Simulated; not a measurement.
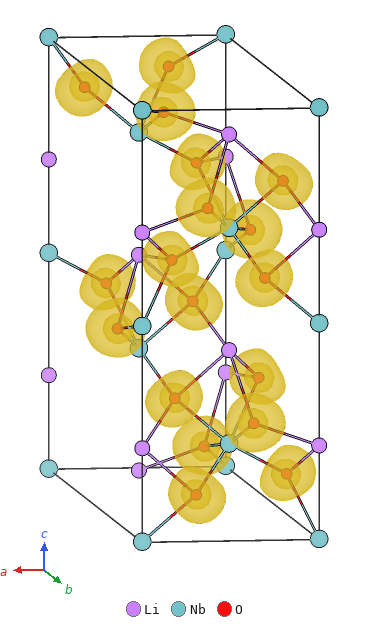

LiNbO₃. Isosurface of the electron localisation function at 0.75 (yellow), seen at an oblique angle. Core shells and regions of very low density are left out. Sticks mark near contacts.

Space group R3c; a point of a scan over the structure, not its minimum; PAW files of the earlier set (soft_1).

Theory: DFT LDA, scalar-relativistic, plane waves, PAW.

In a PAW calculation such maps are meaningful between the atoms, not at the nuclei.

### Describe the localisation domains.

The surface consists of 18 regions wrapped around O (the valence shell of each), counted in one cell of 30 atoms. Regions shared between cells count once. Along the contacts the grid gives the following. Nb–O (1.87 Å): the ELF peaks at about 0.80 in the valence shell of O, 0.5 Å from its nucleus, and drops to about 0.30 between the two atoms (no localised pair shows between them). Li–O (1.99 Å): the ELF peaks at about 0.85 in the valence shell of O, 0.6 Å from its nucleus, and falls to about 0.05 next to Li: a closed-shell, largely ionic contact.

Cost: the LDA single point behind this (10 atoms in its input) needed 4.8 s of wall time on 4 threads of Arm Neoverse V2, with a peak memory of 0.5 GiB. The command was `dft run input.yaml --threads 4 --pin off --max-ram 8192MiB --backend cpu --events-out ev --progress --plain --runs-dir out`. The host was shared, and the program was a development build.
